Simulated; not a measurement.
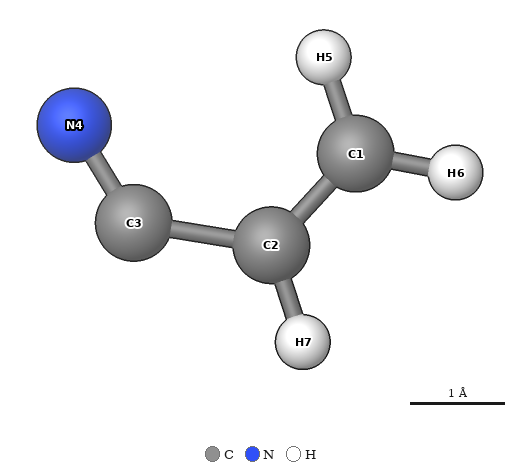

*The starting structure (ball-and-stick view, seen on its broad side; atoms are numbered from 1 in the order of the input).*

Bond lengths as drawn: C–C 1.33 to 1.49 Å, C–H 1.09 Å and C–N 1.22 Å.

Run report: C$_{3}$H$_{3}$N, geometry relaxation

C$_{3}$H$_{3}$N, computed with RKS PBE0-D4/def2-TZVP.

Figures and captions count atoms from 1; the log counts them from 0 in places.

**The input**
```yaml
crystal:
  periodic: [false, false, false]
  atoms:
    - {symbol: C, position_ang: [1.061147, 0.428563, 1.143985]}
    - {symbol: C, position_ang: [0.199825, 0.550577, 0.136925]}
    - {symbol: C, position_ang: [-0.507697, -0.607536, -0.479604]}
    - {symbol: N, position_ang: [-0.457215, -1.802755, -0.220984]}
    - {symbol: H, position_ang: [1.266694, -0.560744, 1.544594]}
    - {symbol: H, position_ang: [1.563454, 1.289382, 1.575408]}
    - {symbol: H, position_ang: [-0.010880, 1.539652, -0.270035]}
basis:
  gaussian: {orbitals: def2-TZVP}
hamiltonian: {xc: pbe0, dispersion: d4}
relax: {f_tol: 0.005, max_steps: 200}
```

Run on 4 threads of Arm Neoverse V1, 23 GiB of memory available, shared host.

Run as:
```bash
dft run in.yaml --threads 4 --pin off --events-out ev --progress --plain --max-ram 9574MiB
```

**The program's output**
```
Functional definition: PBE0
  name "PBE0"
  cite "Adamo & Barone, J. Chem. Phys. 110, 6158 (1999) doi:10.1063/1.478522"
  cite "Perdew, Burke & Ernzerhof, Phys. Rev. Lett. 77, 3865 (1996) doi:10.1103/PhysRevLett.77.3865"
  parent pbe
  parameter a = 0.25
  parameter kappa = 0.804
  parameter beta = 0.06672455060314922
  exchange = (1 - a)*pbe_x(kappa = kappa, mu = beta*pi^2/3) + a*exact_x
  correlation = pbe_c(beta = beta)
827 factors; their error is unknown
mean field evaluation 1: about -4638.1537 eV, gradient 4.9e1 eV
mean field evaluation 2: about -4633.4088 eV, gradient 6.7e1 eV
mean field evaluation 4: about -4643.3532 eV, gradient 3.6e0 eV
mean field evaluation 8: about -4643.3864 eV, gradient 1.8e-1 eV
mean field evaluation 16: about -4643.3905 eV, gradient 6.6e-5 eV
mean field -4643.39047007 eV, -170.6414523720 hartree, gradient 2.7e-5 eV, S^2 0.000000; 0 other end points of the search recorded, 0 dependent functions left out
the calculation of the forces begins
reference -4643.39049333 eV, -170.6414532267 hartree; 14, 14 occupied and 128, 128 virtual orbitals, 827 factors
relax step   1: F+E_penalty+E_count = -4643.47970201 eV  Δ(F+E_penalty+E_count) = +0.000e0 eV  max|allowed force component| = 5.535e0 eV/Å  Δτ_max = 0.0000 Å  (29 SCF iters, accepted)
these checks for a lower state are left out or cut short: starts, cluster_reference, orbital_swaps, neighbouring_geometries, increment
827 factors; their error is unknown
mean field -4643.95909990 eV, -170.6623491326 hartree, gradient 2.0e-5 eV, S^2 0.000000; 0 other end points of the search recorded, 0 dependent functions left out
the calculation of the forces begins
reference -4643.95912329 eV, -170.6623499923 hartree; 14, 14 occupied and 128, 128 virtual orbitals, 827 factors
relax step   2: F+E_penalty+E_count = -4644.04793382 eV  Δ(F+E_penalty+E_count) = -5.682e-1 eV  max|allowed force component| = 2.316e0 eV/Å  Δτ_max = 0.1093 Å  (38 SCF iters, accepted)
these checks for a lower state are left out or cut short: starts, cluster_reference, orbital_swaps, neighbouring_geometries, increment
827 factors; their error is unknown
mean field evaluation 32: about -4644.3242 eV, gradient 5.3e-3 eV
mean field -4644.32421917 eV, -170.6757670186 hartree, gradient 2.0e-5 eV, S^2 0.000000; 0 other end points of the search recorded, 0 dependent functions left out
the calculation of the forces begins
reference -4644.32424240 eV, -170.6757678723 hartree; 14, 14 occupied and 128, 128 virtual orbitals, 827 factors
relax step   3: F+E_penalty+E_count = -4644.41253504 eV  Δ(F+E_penalty+E_count) = -3.646e-1 eV  max|allowed force component| = 3.499e0 eV/Å  Δτ_max = 0.1440 Å  (38 SCF iters, accepted)
these checks for a lower state are left out or cut short: starts, cluster_reference, orbital_swaps, neighbouring_geometries, increment
827 factors; their error is unknown
mean field -4644.51767549 eV, -170.6828764072 hartree, gradient 1.7e-5 eV, S^2 0.000000; 0 other end points of the search recorded, 0 dependent functions left out
the calculation of the forces begins
reference -4644.51769883 eV, -170.6828772648 hartree; 14, 14 occupied and 128, 128 virtual orbitals, 827 factors
relax step   4: F+E_penalty+E_count = -4644.60485868 eV  Δ(F+E_penalty+E_count) = -1.923e-1 eV  max|allowed force component| = 7.798e-1 eV/Å  Δτ_max = 0.1894 Å  (37 SCF iters, accepted)
these checks for a lower state are left out or cut short: starts, cluster_reference, orbital_swaps, neighbouring_geometries, increment
827 factors; their error is unknown
mean field -4644.54903444 eV, -170.6840288273 hartree, gradient 1.8e-5 eV, S^2 0.000000; 0 other end points of the search recorded, 0 dependent functions left out
the calculation of the forces begins
reference -4644.54905786 eV, -170.6840296880 hartree; 14, 14 occupied and 128, 128 virtual orbitals, 827 factors
relax step   5: F+E_penalty+E_count = -4644.63568875 eV  Δ(F+E_penalty+E_count) = -3.083e-2 eV  max|allowed force component| = 6.379e-1 eV/Å  Δτ_max = 0.0902 Å  (31 SCF iters, accepted)
these checks for a lower state are left out or cut short: starts, cluster_reference, orbital_swaps, neighbouring_geometries, increment
827 factors; their error is unknown
mean field -4644.54374714 eV, -170.6838345226 hartree, gradient 2.2e-5 eV, S^2 0.000000; 0 other end points of the search recorded, 0 dependent functions left out
the calculation of the forces begins
reference -4644.54377057 eV, -170.6838353836 hartree; 14, 14 occupied and 128, 128 virtual orbitals, 827 factors
relax step   6: F+E_penalty+E_count = -4644.63032336 eV  Δ(F+E_penalty+E_count) = +5.365e-3 eV  max|allowed force component| = 1.112e0 eV/Å  Δτ_max = 0.0675 Å  (30 SCF iters, rejected (line search))
these checks for a lower state are left out or cut short: starts, cluster_reference, orbital_swaps, neighbouring_geometries, increment
827 factors; their error is unknown
mean field -4644.55850399 eV, -170.6843768267 hartree, gradient 1.6e-5 eV, S^2 0.000000; 0 other end points of the search recorded, 0 dependent functions left out
the calculation of the forces begins
reference -4644.55852745 eV, -170.6843776888 hartree; 14, 14 occupied and 128, 128 virtual orbitals, 827 factors
relax step   7: F+E_penalty+E_count = -4644.64496716 eV  Δ(F+E_penalty+E_count) = -9.278e-3 eV  max|allowed force component| = 8.500e-2 eV/Å  Δτ_max = 0.0328 Å  (32 SCF iters, accepted)
these checks for a lower state are left out or cut short: starts, cluster_reference, orbital_swaps, neighbouring_geometries, increment
827 factors; their error is unknown
mean field evaluation 64: about -4644.5404 eV, gradient 2.7e0 eV
mean field -4644.56101318 eV, -170.6844690378 hartree, gradient 1.6e-5 eV, S^2 0.000000; 0 other end points of the search recorded, 0 dependent functions left out
the calculation of the forces begins
reference -4644.56103668 eV, -170.6844699013 hartree; 14, 14 occupied and 128, 128 virtual orbitals, 827 factors
relax step   8: F+E_penalty+E_count = -4644.64732501 eV  Δ(F+E_penalty+E_count) = -2.358e-3 eV  max|allowed force component| = 4.190e-2 eV/Å  Δτ_max = 0.0303 Å  (33 SCF iters, accepted)
these checks for a lower state are left out or cut short: starts, cluster_reference, orbital_swaps, neighbouring_geometries, increment
827 factors; their error is unknown
mean field -4644.56166872 eV, -170.6844931285 hartree, gradient 1.6e-5 eV, S^2 0.000000; 0 other end points of the search recorded, 0 dependent functions left out
the calculation of the forces begins
reference -4644.56169224 eV, -170.6844939929 hartree; 14, 14 occupied and 128, 128 virtual orbitals, 827 factors
relax step   9: F+E_penalty+E_count = -4644.64789496 eV  Δ(F+E_penalty+E_count) = -5.699e-4 eV  max|allowed force component| = 2.419e-2 eV/Å  Δτ_max = 0.0132 Å  (33 SCF iters, accepted)
these checks for a lower state are left out or cut short: starts, cluster_reference, orbital_swaps, neighbouring_geometries, increment
827 factors; their error is unknown
mean field -4644.56176663 eV, -170.6844967264 hartree, gradient 1.6e-5 eV, S^2 0.000000; 0 other end points of the search recorded, 0 dependent functions left out
the calculation of the forces begins
reference -4644.56179016 eV, -170.6844975913 hartree; 14, 14 occupied and 128, 128 virtual orbitals, 827 factors
relax step  10: F+E_penalty+E_count = -4644.64794916 eV  Δ(F+E_penalty+E_count) = -5.420e-5 eV  max|allowed force component| = 8.488e-3 eV/Å  Δτ_max = 0.0052 Å  (34 SCF iters, accepted)
these checks for a lower state are left out or cut short: starts, cluster_reference, orbital_swaps, neighbouring_geometries, increment
827 factors; their error is unknown
mean field -4644.56170977 eV, -170.6844946371 hartree, gradient 1.6e-5 eV, S^2 0.000000; 0 other end points of the search recorded, 0 dependent functions left out
the calculation of the forces begins
reference -4644.56173330 eV, -170.6844955019 hartree; 14, 14 occupied and 128, 128 virtual orbitals, 827 factors
relax step  11: F+E_penalty+E_count = -4644.64789854 eV  Δ(F+E_penalty+E_count) = +5.062e-5 eV  max|allowed force component| = 1.656e-2 eV/Å  Δτ_max = 0.0053 Å  (34 SCF iters, rejected (line search))
these checks for a lower state are left out or cut short: starts, cluster_reference, orbital_swaps, neighbouring_geometries, increment
827 factors; their error is unknown
mean field evaluation 96: about -4644.5618 eV, gradient 4.8e-3 eV
mean field -4644.56177165 eV, -170.6844969109 hartree, gradient 1.6e-5 eV, S^2 0.000000; 0 other end points of the search recorded, 0 dependent functions left out
the calculation of the forces begins
reference -4644.56179518 eV, -170.6844977757 hartree; 14, 14 occupied and 128, 128 virtual orbitals, 827 factors
relax step  12: F+E_penalty+E_count = -4644.64796260 eV  Δ(F+E_penalty+E_count) = -1.344e-5 eV  max|allowed force component| = 6.161e-4 eV/Å  Δτ_max = 0.0013 Å  (35 SCF iters, accepted)
```

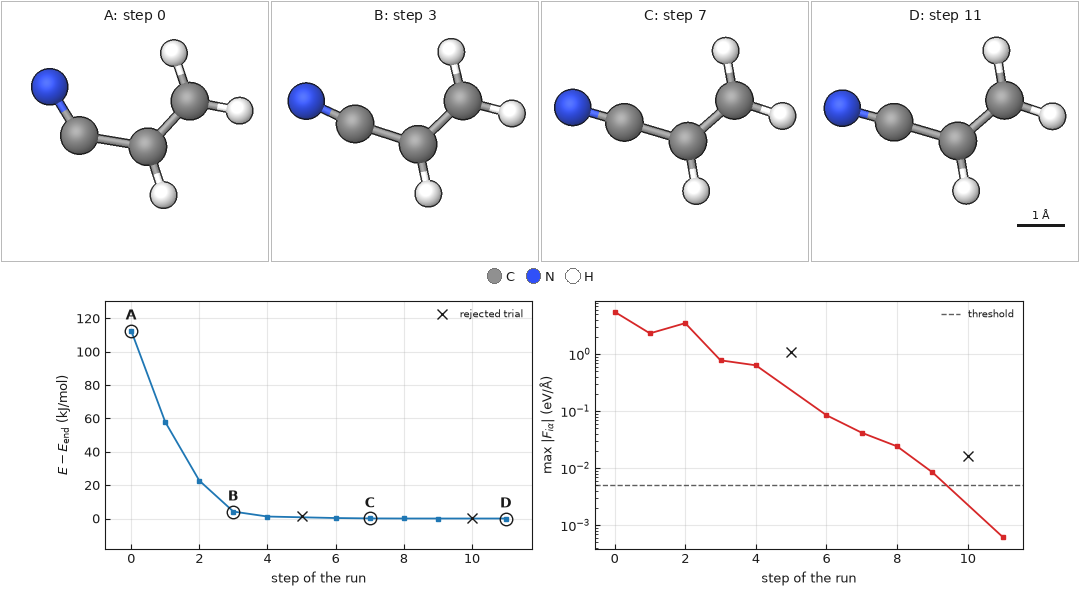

*Frames of the relaxation (ball-and-stick view, seen on its broad side) above the curves, on which the letters mark them (the first geometry is step 0 here and step 1 in the log).*

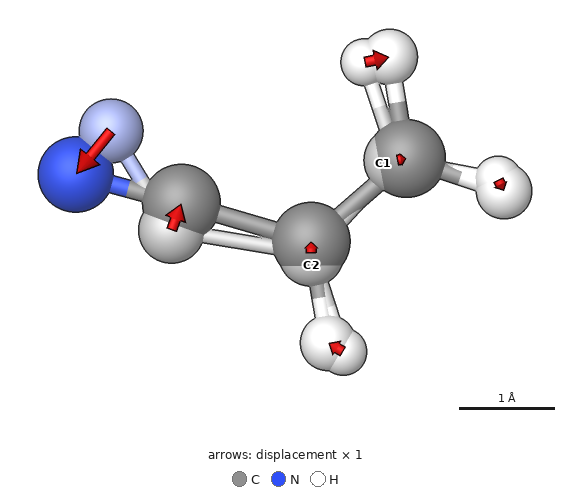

*Start (faint) and end (solid) with the displacements as red arrows, at true length (ball-and-stick view, seen on its broad side). The two geometries are laid on each other by the best rigid fit.*

After 11 geometry steps the energy has fallen by 112.7 kJ/mol. The largest force component goes from 5.5 to 0.00062 eV/Å. The line search rejected the trial steps at points 5, 10 (counted from 0) and went back. The atom that moves furthest after the best rigid fit is N4 (0.59 Å). By element the largest moves are N 0.59 Å, C 0.30 Å, H 0.27 Å. Among the contacts that change: C3–N4 1.224 → 1.152 Å, C2–C3 1.491 → 1.423 Å. Among the angles that change: C2–C3–N4 130.7° → 178.9°, C2–C1–H5 119.0° → 121.6°, C1–C2–H7 119.4° → 121.5°. (Atoms are counted from 1 in the order of the input.)

```
827 factors; their error is unknown
mean field -4644.56177165 eV, -170.6844969109 hartree, gradient 1.6e-5 eV, S^2 0.000000; 1 other end points of the search recorded, 0 dependent functions left out
the calculation of the forces begins
reference -4644.56179518 eV, -170.6844977757 hartree; 14, 14 occupied and 128, 128 virtual orbitals, 827 factors
Total energy: -4644.64798613 eV, -170.6876652348 hartree
Atom 0 at     1.122529     0.485376     1.204708 Å, force     0.000187     0.000319     0.000195 eV/Å
Atom 1 at     0.246050     0.455123     0.205918 Å, force    -0.000007    -0.000616     0.000238 eV/Å
Atom 2 at    -0.341829    -0.752685    -0.265079 Å, force    -0.000142    -0.000192    -0.000116 eV/Å
Atom 3 at    -0.829185    -1.718118    -0.661573 Å, force     0.000166     0.000346     0.000165 eV/Å
Atom 4 at     1.434240    -0.418679     1.713218 Å, force    -0.000047    -0.000110    -0.000194 eV/Å
Atom 5 at     1.548497     1.424245     1.535262 Å, force    -0.000081    -0.000062     0.000031 eV/Å
Atom 6 at    -0.064973     1.361877    -0.302165 Å, force    -0.000076     0.000316    -0.000317 eV/Å
Dipole moment:     0.390949     0.657250     0.337688 e Å
```

**Trajectory as extended XYZ (Å, eV, eV/Å), 12 frames, from step=1 to step=12**
```
7
Properties=species:S:1:pos:R:3:forces:R:3 step=1 energy=-4643.47970
C     1.0611    0.4286    1.1440   -0.2376  -0.6862  -0.1587
C     0.1998    0.5506    0.1369   -0.9477   0.8542  -1.2290
C    -0.5077   -0.6075   -0.4796    2.4937  -5.5349   3.7875
N    -0.4572   -1.8028   -0.2210   -1.2917   5.4139  -2.3899
H     1.2667   -0.5607    1.5446    0.1124   0.1992   0.0965
H     1.5635    1.2894    1.5754   -0.1215  -0.0469  -0.1315
H    -0.0109    1.5397   -0.2700   -0.0076  -0.1994   0.0252
7
Properties=species:S:1:pos:R:3:forces:R:3 step=2 energy=-4644.04793
C     1.0678    0.4329    1.1506   -0.0880  -0.3568  -0.0377
C     0.2072    0.5475    0.1459   -0.8605   0.3980  -1.0533
C    -0.4612   -0.6317   -0.4223    1.7083  -2.1308   2.3160
N    -0.5288   -1.8010   -0.3036   -0.7695   2.0872  -1.2322
H     1.2937   -0.5404    1.5729    0.0513   0.1016   0.0396
H     1.5561    1.3075    1.5635   -0.0314  -0.0003  -0.0361
H    -0.0195    1.5223   -0.2767   -0.0102  -0.0989   0.0038
7
Properties=species:S:1:pos:R:3:forces:R:3 step=3 energy=-4644.41254
C     1.0681    0.4426    1.1522    0.1074   0.3370   0.0300
C     0.2069    0.5611    0.1434    0.0263  -0.0888   0.0486
C    -0.3703   -0.6583   -0.3138   -0.2950  -3.4988   0.2541
N    -0.6107   -1.8133   -0.3938    0.2258   3.2472  -0.2938
H     1.3040   -0.5248    1.5777   -0.0130   0.0234   0.0018
H     1.5580    1.3138    1.5666    0.0264   0.0533   0.0276
H    -0.0407    1.5161   -0.3021   -0.0778  -0.0734  -0.0684
7
Properties=species:S:1:pos:R:3:forces:R:3 step=4 energy=-4644.60486
C     1.1033    0.4695    1.1760   -0.2973   0.2174  -0.2550
C     0.2225    0.5126    0.1677    0.4745  -0.0660   0.5373
C    -0.3452   -0.7110   -0.2765   -0.1909  -0.7798  -0.0843
N    -0.7273   -1.7719   -0.5372    0.0604   0.6698  -0.0403
H     1.3595   -0.4727    1.6450    0.0390   0.0129  -0.0173
H     1.5673    1.3697    1.5648   -0.0433  -0.0213  -0.0750
H    -0.0647    1.4410   -0.3095   -0.0424  -0.0329  -0.0653
7
Properties=species:S:1:pos:R:3:forces:R:3 step=5 energy=-4644.63569
C     1.1090    0.4758    1.1904    0.2259   0.0471   0.2571
C     0.2379    0.4791    0.1924   -0.1375   0.0051  -0.1616
C    -0.3477   -0.7294   -0.2750   -0.1563  -0.6379  -0.0820
N    -0.7840   -1.7489   -0.6036    0.1276   0.5636   0.0541
H     1.4056   -0.4437    1.6821   -0.0067   0.0368  -0.0080
H     1.5464    1.4030    1.5395    0.0163  -0.0155   0.0113
H    -0.0519    1.4013   -0.2956   -0.0693   0.0008  -0.0709
7
Properties=species:S:1:pos:R:3:forces:R:3 step=6 energy=-4644.63032 accepted=F
C     1.1136    0.4823    1.1967    0.1697   0.1664   0.1509
C     0.2386    0.4664    0.2001    0.1371  -0.1419   0.1627
C    -0.3211   -0.7613   -0.2427    0.1673   1.1119   0.0683
N    -0.8119   -1.7089   -0.6502   -0.4542  -1.0927  -0.3536
H     1.4100   -0.4298    1.6992    0.0322   0.0032   0.0059
H     1.5560    1.4124    1.5292    0.0001   0.0121   0.0451
H    -0.0699    1.3760   -0.3020   -0.0523  -0.0589  -0.0792
7
Properties=species:S:1:pos:R:3:forces:R:3 step=7 energy=-4644.64497
C     1.1159    0.4822    1.1976   -0.0308   0.0055  -0.0363
C     0.2405    0.4718    0.1961    0.0511  -0.0287   0.0674
C    -0.3419   -0.7422   -0.2662   -0.0128  -0.0668  -0.0150
N    -0.8024   -1.7351   -0.6270   -0.0083   0.0850  -0.0210
H     1.4135   -0.4355    1.6899    0.0147   0.0184   0.0204
H     1.5515    1.4103    1.5438    0.0113   0.0167   0.0025
H    -0.0618    1.3856   -0.3040   -0.0252  -0.0302  -0.0181
7
Properties=species:S:1:pos:R:3:forces:R:3 step=8 energy=-4644.64732
C     1.1206    0.4853    1.2026   -0.0008  -0.0030   0.0041
C     0.2431    0.4611    0.2048    0.0122   0.0291  -0.0096
C    -0.3401   -0.7477   -0.2655   -0.0169  -0.0419   0.0239
N    -0.8164   -1.7228   -0.6509   -0.0205  -0.0093  -0.0284
H     1.4203   -0.4252    1.7062    0.0343   0.0075   0.0142
H     1.5567    1.4190    1.5351   -0.0167  -0.0052   0.0074
H    -0.0688    1.3674   -0.3021    0.0085   0.0228  -0.0115
7
Properties=species:S:1:pos:R:3:forces:R:3 step=9 energy=-4644.64790
C     1.1222    0.4855    1.2044    0.0099  -0.0089   0.0127
C     0.2457    0.4567    0.2056   -0.0037   0.0106  -0.0072
C    -0.3414   -0.7510   -0.2648    0.0056  -0.0062   0.0084
N    -0.8263   -1.7185   -0.6586   -0.0151  -0.0199  -0.0136
H     1.4316   -0.4212    1.7110   -0.0002   0.0242  -0.0052
H     1.5499    1.4234    1.5364   -0.0046  -0.0103  -0.0019
H    -0.0664    1.3623   -0.3037    0.0079   0.0106   0.0068
7
Properties=species:S:1:pos:R:3:forces:R:3 step=10 energy=-4644.64795
C     1.1227    0.4855    1.2044    0.0022  -0.0066   0.0085
C     0.2460    0.4548    0.2058    0.0023   0.0022   0.0034
C    -0.3417   -0.7533   -0.2652   -0.0067   0.0012  -0.0039
N    -0.8295   -1.7183   -0.6624    0.0059   0.0073   0.0048
H     1.4340   -0.4181    1.7143    0.0000   0.0015  -0.0066
H     1.5491    1.4243    1.5346   -0.0029   0.0015  -0.0012
H    -0.0651    1.3622   -0.3012   -0.0009  -0.0071  -0.0051
7
Properties=species:S:1:pos:R:3:forces:R:3 step=11 energy=-4644.64790 accepted=F
C     1.1226    0.4851    1.2050   -0.0009   0.0065  -0.0074
C     0.2472    0.4549    0.2052   -0.0104  -0.0021  -0.0013
C    -0.3426   -0.7523   -0.2652    0.0166  -0.0041  -0.0017
N    -0.8307   -1.7179   -0.6602   -0.0033   0.0017  -0.0008
H     1.4372   -0.4189    1.7114   -0.0085  -0.0028   0.0073
H     1.5449    1.4247    1.5379    0.0093  -0.0010  -0.0048
H    -0.0632    1.3615   -0.3038   -0.0028   0.0020   0.0088
7
Properties=species:S:1:pos:R:3:forces:R:3 step=12 energy=-4644.64796
C     1.1225    0.4854    1.2047    0.0002   0.0003   0.0002
C     0.2460    0.4551    0.2059    0.0000  -0.0006   0.0002
C    -0.3418   -0.7527   -0.2651   -0.0001  -0.0002  -0.0001
N    -0.8292   -1.7181   -0.6616    0.0002   0.0003   0.0002
H     1.4342   -0.4187    1.7132    0.0000  -0.0001  -0.0002
H     1.5485    1.4242    1.5353   -0.0001  -0.0001   0.0000
H    -0.0650    1.3619   -0.3022   -0.0001   0.0003  -0.0003
```

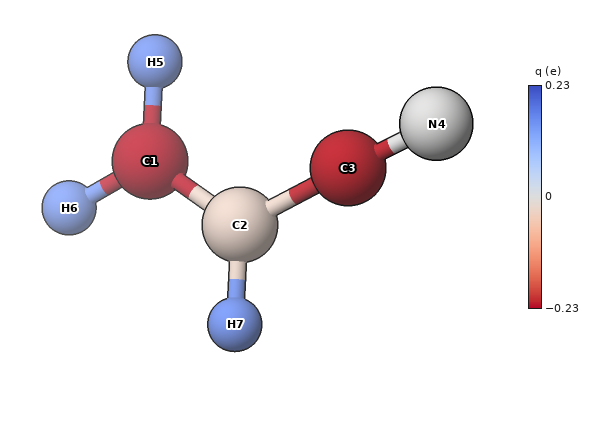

*Mulliken charges, as the colour of each atom (ball-and-stick view, seen at a tilt; atoms are numbered from 1 in the order of the input; Mulliken charges depend strongly on the basis).*

By element: C −0.22 to −0.03, N 0.00 and H +0.15 to +0.16 e.

**Results in brief**

- outcome: converged
- total energy: −4644.6480 eV
- mean-field energy: −4644.5618 eV
- dispersion energy: −0.0862 eV
- SCF solution under orbital rotations: stable
- largest force (length of the vector) at the end: 0.001 eV/Å
- dipole moment: 4.02 D
- wall time: 15 s (CPU time 52 s)
- peak memory: 0.53 GiB
